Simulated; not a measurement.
## Electron–phonon scattering in YbAl3 (Pm-3m)

Aim: how strongly do electrons couple to phonons in YbAl3 (Pm-3m), and what resistivity does that give?

Calculated with an electronic-structure code; DFT PBEsol, scalar-relativistic, plane waves, PAW.

Experimental background.

“Terahertz Electrodynamics of Mixed-Valent YbAl3 and LuAl3 Thin Films” (2020, arxiv:2012.02881) quotes from earlier work for YbAl3 (earlier work on bulk material): Sommerfeld coefficient γ (electronic specific heat coefficient, unit as printed) 40 mJ/(mol K²).

**1. The starting structure**

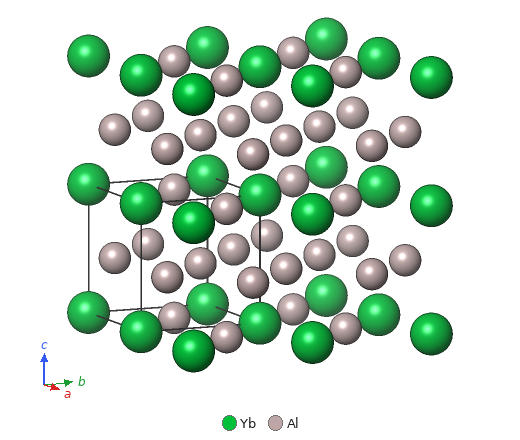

Start, viewed slightly off an axis; ytterbium green, aluminium light grey. 2×2×2 cells are drawn. Some periodic images of atoms are drawn too.

As a file:

```cif
data_structure
_symmetry_space_group_name_H-M 'Pm-3m'
_symmetry_Int_Tables_number 221
_cell_length_a 4.2921
_cell_length_b 4.2921
_cell_length_c 4.2921
_cell_angle_alpha 90.000
_cell_angle_beta 90.000
_cell_angle_gamma 90.000
_cell_volume 79.07
loop_
_atom_site_label
_atom_site_type_symbol
_atom_site_symmetry_multiplicity
_atom_site_Wyckoff_symbol
_atom_site_fract_x
_atom_site_fract_y
_atom_site_fract_z
_atom_site_occupancy
Yb1 Yb 1 a 0.00000 0.00000 0.00000 1
Al1 Al 3 c 0.00000 0.50000 0.50000 1
```

**2. Relaxation**

The structure is brought to rest under this functional.

Contents of input.yaml:

```yaml
crystal:
  lattice:
    - [4.2921, 0.0, 0.0]
    - [0.0, 4.2921, 0.0]
    - [0.0, 0.0, 4.2921]
  atoms:
    - { symbol: Yb, position: [0.0, 0.0, 0.0] }
    - { symbol: Al, position: [0.0, 0.5, 0.5] }
    - { symbol: Al, position: [0.5, 0.5, 0.0] }
    - { symbol: Al, position: [0.5, 0.0, 0.5] }
kpoints:
  mp_grid: { grid: [8, 8, 8] }
hamiltonian:
  xc: pbesol
scf:
  occupations: { method: gaussian, width: 0.1 }
output:
  forces: true
  stress: true
  eigenvalues: true
relax:
  adjacent_minimum: "off"
  f_tol: 0.005
  max_steps: 80
  cell: { stress_tol: 0.05 }
```

Command:

```console
$ dft run input.yaml --threads 8 --pin off --max-ram 16384MiB --backend cpu --events-out ev --progress --plain --runs-dir out
```

Numbers of over 12 decimals in the logs are rounded to 6 here.

Output:

```text
Engine: dft, aarch64-unknown-linux-gnu
Pseudopotentials: kind: paw
Pseudopotential: Yb, paw, valence charge 24, recommended cutoff 420 eV (normal), Yb.paw
Pseudopotential: Al, paw, valence charge 3, recommended cutoff 420 eV (normal), Al.paw
Functional definition: PBEsol
  exchange = pbesol_x
  correlation = pbesol_c
Crystal: 4 atoms, lattice volume = 79.070 Å³
Basis set: ecut = 420 eV, 1551 PW (Γ), exchange–correlation on 60×60×60 points (8 copies of the dense FFT grid, shifted against one another)
Bands: 21, of which v1, the nominal top of the filled ones, is band 17 counted from 1 (16 counted from 0)
Symmetry: 48 space group operations
Space group: Pm-3m (ITA 221), of the structure as read, at distance tolerance 4.3e-5 Å
k-points: 35 of 512
Non-local potential: Yb, projectors of the file, l = 0: 3, l = 1: 2, l = 2: 2, l = 3: 3
Non-local potential: Al, projectors of the file, l = 0: 2, l = 1: 2, l = 2: 1
PAW form: soft (Blöchl's): semilocal exchange-correlation on the pseudo side does not see the compensation charge
PAW frozen core: Yb, regenerated for the run's functional, and the local potential with it (the file was generated under x = pbe(κ = 0.804, μ = 0.219515), c = pbe(β = 0.066725))
PAW frozen core: Al, regenerated for the run's functional, and the local potential with it (the file was generated under x = pbe(κ = 0.804, μ = 0.219515), c = pbe(β = 0.066725))
PAW one-centre angular grid: Yb, 590 points (default); XC on 64 Gauss nodes
PAW one-centre angular grid: Al, 110 points (default); XC on 64 Gauss nodes
Initial density: superposition of atomic densities (neutral atoms: chi_scale 0, normalization atom), corrected by the library's trained network
Initial wavefunctions: pseudopotential atomic-orbital guess
Functional: x = pbesol(κ = 0.804, μ = 0.123457), c = pbesol(β = 0.046)
SCF iter   1: F=—  HF=-15251.565741 eV  |F-HF|=—  |Δ(HF+E_count)|=         —  Δρ=1.12e-2  dr2=1.16e-1  ethr=1.77e-3  ⟨swp⟩=6.5  Hψ=4024  notcnv=0
preconditioner: auto → Kerker (q_TF=auto, 2.359 Å⁻¹)  [metal: Δε(μ)=0.043 eV  Ē_g=4.260 eV  σ=0.100 eV  W_gap=0.24  n_scr=18 (ndim 8)  ℏωp=20.9 eV  f_vac=0.000  D(μ)=1.81/eV (n_scr^D=6)]
SCF iter   2: F=—  HF=-15251.558725 eV  |F-HF|=—  |Δ(HF+E_count)|=   7.02e-3  Δρ=4.13e-3  dr2=2.14e-2  ethr=3.50e-4  ⟨swp⟩=1.6  Hψ=1051  notcnv=0
SCF iter   3: F=—  HF=-15251.556137 eV  |F-HF|=—  |Δ(HF+E_count)|=   2.59e-3  Δρ=1.60e-3  dr2=4.05e-3  ethr=6.49e-5  ⟨swp⟩=1.5  Hψ=909  notcnv=0
SCF iter   4: F=—  HF=-15251.555670 eV  |F-HF|=—  |Δ(HF+E_count)|=   4.67e-4  Δρ=3.56e-4  dr2=1.76e-4  ethr=1.23e-5  ⟨swp⟩=1.7  Hψ=859  notcnv=0
SCF iter   5: F=—  HF=-15251.555661 eV  |F-HF|=—  |Δ(HF+E_count)|=   9.47e-6  Δρ=1.22e-4  dr2=7.70e-6  ethr=5.33e-7  ⟨swp⟩=2.2  Hψ=1267  notcnv=0
SCF iter   6: F=—  HF=-15251.555698 eV  |F-HF|=—  |Δ(HF+E_count)|=   3.70e-5  Δρ=5.69e-5  dr2=2.40e-6  ethr=2.33e-8  ⟨swp⟩=2.2  Hψ=1249  notcnv=0
SCF iter   7: F=—  HF=-15251.555697 eV  |F-HF|=—  |Δ(HF+E_count)|=   1.02e-6  Δρ=7.13e-6  dr2=4.34e-8  ethr=3.03e-10  ⟨swp⟩=7.2  Hψ=4549  notcnv=0
SCF iter   8: F=-15251.555697 eV  HF=-15251.555697 eV  |F-HF|=4.70e-9  |Δ(HF+E_count)|=   7.62e-8  Δρ=1.11e-6  dr2=8.65e-10  ethr=1.32e-10  ⟨swp⟩=5.8  Hψ=3306  notcnv=0
SCF 1 converged in 8 iterations: F = -15251.555697 eV  dr2 = 8.65e-10
  greatest PAW one-centre occupation: 0.997 electrons in one spin orbital (limit 2), on the Yb atom at site 0 (counted from 0), in its partial waves of l = 0
relax step   1: F+E_penalty+E_count = -15251.55569665 eV  Δ(F+E_penalty+E_count) = +0.000e0 eV  max|allowed force component| = 1.113e-30 eV/Å  Δτ_max = 0.0000 Å  P = -5.131 GPa  Ω = 79.070 Å³  (8 SCF iters, dr2 threshold 1.00e-7 eV, accepted)
Crystal: 4 atoms, lattice volume = 70.066 Å³
Basis set: ecut = 420 eV, 1357 PW (Γ), exchange–correlation on 60×60×60 points (8 copies of the dense FFT grid, shifted against one another)
Initial density: handed on by an earlier stage of this run
Initial wavefunctions: those handed on with the density
SCF iter   1: F=—  HF=-15251.770943 eV  |F-HF|=—  |Δ(HF+E_count)|=         —  Δρ=6.37e-2  dr2=2.46e0  ethr=3.10e-3  ⟨swp⟩=6.8  Hψ=3942  notcnv=0
preconditioner: auto → Kerker (q_TF=auto, 2.407 Å⁻¹)  [metal: Δε(μ)=0.029 eV  Ē_g=8.489 eV  σ=0.100 eV  W_gap=0.16  n_scr=18 (ndim 8)  ℏωp=24.7 eV  f_vac=0.000  D(μ)=5.22/eV (n_scr^D=56)]
SCF iter   2: F=—  HF=-15251.667065 eV  |F-HF|=—  |Δ(HF+E_count)|=   1.04e-1  Δρ=2.82e-2  dr2=5.08e-1  ethr=3.10e-3  ⟨swp⟩=1.7  Hψ=1063  notcnv=0
SCF iter   3: F=—  HF=-15251.636509 eV  |F-HF|=—  |Δ(HF+E_count)|=   3.06e-2  Δρ=9.48e-3  dr2=6.56e-2  ethr=1.54e-3  ⟨swp⟩=1.2  Hψ=736  notcnv=0
SCF iter   4: F=—  HF=-15251.632857 eV  |F-HF|=—  |Δ(HF+E_count)|=   3.65e-3  Δρ=2.53e-3  dr2=5.75e-3  ethr=1.99e-4  ⟨swp⟩=1.1  Hψ=734  notcnv=0  defer=2
SCF iter   5: F=—  HF=-15251.632441 eV  |F-HF|=—  |Δ(HF+E_count)|=   4.16e-4  Δρ=4.80e-4  dr2=2.11e-4  ethr=1.74e-5  ⟨swp⟩=1.2  Hψ=774  notcnv=0  defer=2
SCF iter   6: F=—  HF=-15251.632381 eV  |F-HF|=—  |Δ(HF+E_count)|=   6.04e-5  Δρ=2.64e-4  dr2=5.35e-5  ethr=6.39e-7  ⟨swp⟩=2.0  Hψ=1283  notcnv=0  defer=5
SCF iter   7: F=—  HF=-15251.632458 eV  |F-HF|=—  |Δ(HF+E_count)|=   7.76e-5  Δρ=1.06e-4  dr2=5.89e-6  ethr=1.62e-7  ⟨swp⟩=1.7  Hψ=902  notcnv=0  defer=5
SCF iter   8: F=—  HF=-15251.632452 eV  |F-HF|=—  |Δ(HF+E_count)|=   5.96e-6  Δρ=5.12e-5  dr2=2.06e-6  ethr=1.79e-8  ⟨swp⟩=2.1  Hψ=1273  notcnv=0  defer=6
SCF iter   9: F=-15251.632452 eV  HF=-15251.632452 eV  |F-HF|=1.82e-7  |Δ(HF+E_count)|=   2.40e-7  Δρ=7.76e-6  dr2=3.30e-8  ethr=1.21e-9  ⟨swp⟩=5.2  Hψ=3598  notcnv=0
SCF 2 converged in 9 iterations: F = -15251.632452 eV  dr2 = 3.30e-8
relax step   2: F+E_penalty+E_count = -15251.63245177 eV  Δ(F+E_penalty+E_count) = -7.676e-2 eV  max|allowed force component| = 2.979e-31 eV/Å  Δτ_max = 0.0000 Å  P = +3.401 GPa  Ω = 70.066 Å³  energy of the carried Pulay correction = +2.209e-3 eV  (9 SCF iters, dr2 threshold 4.00e-7 eV, accepted)
Crystal: 4 atoms, lattice volume = 73.397 Å³
Basis set: ecut = 420 eV, 1365 PW (Γ), exchange–correlation on 60×60×60 points (8 copies of the dense FFT grid, shifted against one another)
iter 1 solved again at ethr=6.18e-4 eV; its pass at ethr=3.10e-3 eV (dr2=2.04e-1 eV) is discarded
SCF iter   1: F=—  HF=-15251.681224 eV  |F-HF|=—  |Δ(HF+E_count)|=         —  Δρ=1.81e-2  dr2=2.05e-1  ethr=6.18e-4  ⟨swp⟩=1.0  Hψ=4835  notcnv=0
preconditioner: auto → Kerker (q_TF=auto, 2.388 Å⁻¹)  [metal: Δε(μ)=0.048 eV  Ē_g=8.664 eV  σ=0.100 eV  W_gap=0.26  n_scr=18 (ndim 8)  ℏωp=24.1 eV  f_vac=0.000  D(μ)=1.68/eV (n_scr^D=6)]
SCF iter   2: F=—  HF=-15251.663279 eV  |F-HF|=—  |Δ(HF+E_count)|=   1.79e-2  Δρ=5.02e-3  dr2=1.66e-2  ethr=6.18e-4  ⟨swp⟩=1.6  Hψ=788  notcnv=0
SCF iter   3: F=—  HF=-15251.661062 eV  |F-HF|=—  |Δ(HF+E_count)|=   2.22e-3  Δρ=1.01e-3  dr2=9.11e-4  ethr=5.03e-5  ⟨swp⟩=1.7  Hψ=852  notcnv=0
SCF iter   4: F=—  HF=-15251.660922 eV  |F-HF|=—  |Δ(HF+E_count)|=   1.40e-4  Δρ=3.86e-4  dr2=1.06e-4  ethr=2.76e-6  ⟨swp⟩=2.1  Hψ=1160  notcnv=0
SCF iter   5: F=—  HF=-15251.661041 eV  |F-HF|=—  |Δ(HF+E_count)|=   1.18e-4  Δρ=1.23e-4  dr2=1.25e-5  ethr=3.21e-7  ⟨swp⟩=2.0  Hψ=1308  notcnv=0
SCF iter   6: F=—  HF=-15251.661036 eV  |F-HF|=—  |Δ(HF+E_count)|=   4.96e-6  Δρ=1.56e-4  dr2=1.67e-5  ethr=3.79e-8  ⟨swp⟩=2.2  Hψ=1291  notcnv=0
SCF iter   7: F=—  HF=-15251.661034 eV  |F-HF|=—  |Δ(HF+E_count)|=   1.76e-6  Δρ=5.83e-5  dr2=2.16e-6  ethr=3.79e-8  ⟨swp⟩=1.0  Hψ=743  notcnv=0
SCF iter   8: F=—  HF=-15251.661034 eV  |F-HF|=—  |Δ(HF+E_count)|=   3.90e-7  Δρ=2.93e-6  dr2=7.91e-9  ethr=1.21e-9  ⟨swp⟩=5.9  Hψ=3422  notcnv=0
SCF iter   9: F=-15251.661033 eV  HF=-15251.661033 eV  |F-HF|=4.25e-9  |Δ(HF+E_count)|=   6.45e-8  Δρ=1.01e-6  dr2=6.85e-10  ethr=2.40e-11  ⟨swp⟩=5.7  Hψ=3215  notcnv=0
SCF 3 converged in 9 iterations: F = -15251.661033 eV  dr2 = 6.85e-10
relax step   3: F+E_penalty+E_count = -15251.66103349 eV  Δ(F+E_penalty+E_count) = -2.858e-2 eV  max|allowed force component| = 2.814e-31 eV/Å  Δτ_max = 0.0000 Å  P = -0.418 GPa  Ω = 73.397 Å³  energy of the carried Pulay correction = +1.361e-3 eV  (9 SCF iters, dr2 threshold 4.00e-7 eV, accepted)
[...]
relax step   4: F+E_penalty+E_count = -15251.66166277 eV  Δ(F+E_penalty+E_count) = -6.293e-4 eV  max|allowed force component| = 2.732e-31 eV/Å  Δτ_max = 0.0000 Å  P = -0.015 GPa  Ω = 73.006 Å³  energy of the carried Pulay correction = +1.459e-3 eV  (6 SCF iters, dr2 threshold 4.00e-7 eV, accepted)
Initial wavefunctions: pseudopotential atomic-orbital guess (no wavefunctions were taken with the density)
iter 1 solved again at ethr=2.75e-7 eV; its pass at ethr=3.10e-3 eV (dr2=9.09e-5 eV) is discarded
SCF iter   1: F=—  HF=-15251.660541 eV  |F-HF|=—  |Δ(HF+E_count)|=         —  Δρ=3.95e-5  dr2=1.59e-7  ethr=2.75e-7  ⟨swp⟩=3.5  Hψ=6189  notcnv=0
preconditioner: auto → Kerker (q_TF=auto, 2.390 Å⁻¹)  [metal: Δε(μ)=0.068 eV  Ē_g=8.580 eV  σ=0.100 eV  W_gap=0.37  n_scr=18 (ndim 8)  ℏωp=24.2 eV  f_vac=0.000  D(μ)=2.00/eV (n_scr^D=18)]
SCF iter   2: F=—  HF=-15251.660626 eV  |F-HF|=—  |Δ(HF+E_count)|=   8.49e-5  Δρ=3.30e-5  dr2=4.40e-7  ethr=4.80e-10  ⟨swp⟩=3.1  Hψ=1653  notcnv=0
SCF iter   3: F=—  HF=-15251.660626 eV  |F-HF|=—  |Δ(HF+E_count)|=   1.37e-7  Δρ=1.12e-5  dr2=9.18e-8  ethr=4.80e-10  ⟨swp⟩=2.0  Hψ=1312  notcnv=0
SCF iter   4: F=—  HF=-15251.660626 eV  |F-HF|=—  |Δ(HF+E_count)|=   1.60e-8  Δρ=3.01e-6  dr2=6.60e-9  ethr=2.78e-10  ⟨swp⟩=2.0  Hψ=980  notcnv=0
iter 5 did not close the SCF: its close was put off for the readings that it lacked (scf_convergence_deferred on its scf_iter line)
SCF iter   5: F=-15251.660626 eV  HF=-15251.660626 eV  |F-HF|=5.64e-11  |Δ(HF+E_count)|=   1.36e-9  Δρ=4.82e-7  dr2=3.96e-11  ethr=2.00e-11  ⟨swp⟩=2.5  Hψ=1317  notcnv=0
SCF iter   6: F=-15251.660626 eV  HF=-15251.660626 eV  |F-HF|=3.64e-12  |Δ(HF+E_count)|=  6.18e-11  Δρ=1.10e-7  dr2=6.45e-12  ethr=1.00e-12  ⟨swp⟩=4.5  Hψ=3507  notcnv=0
SCF 5 converged in 6 iterations: F = -15251.660626 eV  dr2 = 6.45e-12
relax step   5: F+E_penalty+E_count = -15251.66062614 eV  Δ(F+E_penalty+E_count) = +1.037e-3 eV  max|allowed force component| = 3.965e-31 eV/Å  Δτ_max = 0.0000 Å  P = -0.037 GPa  Ω = 73.006 Å³  stress off target by 3.74e-2 GPa  SCF on the basis re-selected at this cell (its energy is not comparable with the rows above)  (6 SCF iters)
basis re-selected at this cell: Δ(F+E_penalty+E_count) = +1.037e-3 eV, ΔP = -0.023 GPa vs the last step (what re-selecting the basis moved, of the pressure what is left beyond the Pulay correction that the steps carried, after the strain that the cell walked since its last selection, with what the two solves' SCF thresholds leave and, on support functions, any second-order correction that the steps lacked; it is no m [...]
SCF converged after 6 iterations
Free energy (F): -15251.660626 eV
Harris-Foulkes:  -15251.660626 eV  (|F-HF|=3.64e-12)
Internal energy: -15251.650642 eV  (E = F + TS)
E sigma→0 (E₀):  -15251.655634 eV
Entropy (-TS):   -0.009984 eV (-2.496 meV/atom)
Fermi energy:    10.246314 eV
--- Per-component energies (eV) ---
  E_band       = 50.576619
  E_kinetic    = 436.632096
  E_local      = -7113.258153  (includes V_loc(G=0)·N_el)
  E_nonlocal   = 565.324405
  E_hartree    = 3169.758322
  E_xc         = -285.905775
  E_vxc        = -297.684864  (∫ρ·V_xc dr)
  E_paw        = -8590.388566  (= ΣΔE_a)
  E_vpaw       = 120.046273  (= ΣTr[D̂ρ^β])
  E_aug_tail   = -0.000005  (compensation charges beyond the density's cutoff)
  E_ewald      = -3434.999577
  E_core_change = 1.186611  (= ΣΔE_core)
  E_smearing   = -0.009984  (= −TS)
  E_closure    = -0.000000  (closes the sum)
  Σ components = -15251.660626   (vs F -15251.660626, Δ=0.00e0)
--- Forces (eV/Å), atoms counted from 1 ---
  atom   1  Yb    -0.00000000    -0.00000000     0.00000000
  atom   2  Al     0.00000000     0.00000000     0.00000000
  atom   3  Al    -0.00000000    -0.00000000     0.00000000
  atom   4  Al     0.00000000     0.00000000     0.00000000
  max |Σ_I F_I| component: 3.86e-31 eV/Å
--- Stress (GPa, compression-positive) ---
       -0.037434       0.000000       0.000000
        0.000000      -0.037434      -0.000000
        0.000000      -0.000000      -0.037434
  P = ⅓ Tr σ = -0.0374 GPa (-0.374 kbar)
--- Band table (eV; the first three rows and the last of 35) ---
  k-point 0: bands = [... 13 lower, 9.8294, 10.0787, 10.0787, 10.0787, 11.9096, 13.0150, 13.0150, 13.0150]
  k-point 1: bands = [... 13 lower, 9.8262, 10.0485, 10.0485, 10.1435, 12.5931, 12.7275, 12.7275, 13.0980]
  k-point 2: bands = [... 13 lower, 9.8187, 9.9664, 9.9664, 10.5877, 12.3351, 12.3351, 12.9728, 13.3204]
  k-point 34: bands = [... 13 lower, 9.8253, 9.8628, 9.8628, 9.8628, 9.8983, 11.5608, 15.6250, 15.6250]
--- Relaxed structure (4 steps of the walk, 4 accepted, 1 SCFs on fresh bases) ---
  F+E_penalty+E_count = -15251.66062614 eV   max|allowed force component| = 3.965e-31 eV/Å   (the final SCF, on the basis selected at the relaxed cell)
  cell:  # Å, volume = 73.0059 Å³
    - [4.179452, 0, 0]
    - [0, 4.179452, 0.0]
    - [0, 0.0, 4.179452]
  atoms:
    - { symbol: Yb, position: [0, 0, 0] }
    - { symbol: Al, position: [0, 0.5, 0.5] }
    - { symbol: Al, position: [0.5, 0.5, 0] }
    - { symbol: Al, position: [0.5, 0, 0.5] }
```

The job ended after 3.5 s (8 threads of Arm Neoverse V2, shared host; peak memory 0.46 GiB).

Relaxation path:

| step | energy less that of the first step (eV) | largest force component (eV/Å) | pressure (GPa) | volume (Å³) |
| --- | --- | --- | --- | --- |
| 1 | 0.0000 | 0.0000 | -5.13 | 79.07 |
| 2 | -0.0768 | 0.0000 | 3.40 | 70.07 |
| 3 | -0.1053 | 0.0000 | -0.42 | 73.40 |
| 4 | -0.1060 | 0.0000 | -0.01 | 73.01 |
| 5* | -0.1049 | 0.0000 | -0.04 | 73.01 |

Relaxation steps marked * repeat the geometry before them on a plane-wave basis chosen anew for their cell, so energy and pressure can jump there.

The run keeps the 48 symmetry operations that it works with, so distortions that break them were not tested.

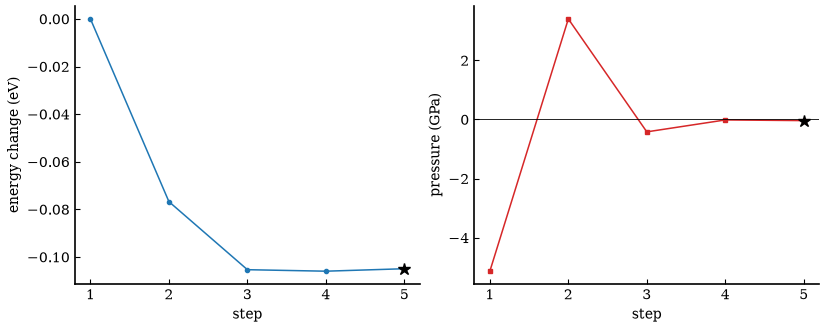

Energy and pressure along the relaxation. Stars mark steps on a basis chosen anew.

| conventional cell, symmetrised | before | after | change |
| --- | --- | --- | --- |
| a (Å) | 4.292 | 4.179 | -2.6 % |
| b (Å) | 4.292 | 4.179 | -2.6 % |
| c (Å) | 4.292 | 4.179 | -2.6 % |
| volume (Å³/atom) | 19.77 | 18.25 | -7.7 % |

Final coordinates:

```cif
data_structure
_symmetry_space_group_name_H-M 'P 1'
_symmetry_Int_Tables_number 1
_cell_length_a 4.1795
_cell_length_b 4.1795
_cell_length_c 4.1795
_cell_angle_alpha 90.000
_cell_angle_beta 90.000
_cell_angle_gamma 90.000
_cell_volume 73.01
loop_
_atom_site_label
_atom_site_type_symbol
_atom_site_fract_x
_atom_site_fract_y
_atom_site_fract_z
_atom_site_occupancy
Yb1 Yb 0.00000 0.00000 0.00000 1
Al2 Al 0.00000 0.50000 0.50000 1
Al3 Al 0.50000 0.50000 0.00000 1
Al4 Al 0.50000 0.00000 0.50000 1
```

This step gave:

```yaml
pressure: -0.03743 GPa
volume_per_atom: 18.25 Å³
metallic_on_mesh: yes
gap_on_the_k_mesh: 0 eV
```

The largest force is now zero by symmetry and the largest stress component 0.037 GPa, small enough for phonons.

(Part 1 of 3 ends here.)

[Logs are printed without paths, hosts, clocks, repeated set-up lines and the standing remarks that a program may print on its own settings, such as how far it seeks lower states.]

[Hosts, paths, dates, database ids (printed as entryN), source tags and the programs' standing remarks are cut or masked in the printed files.]
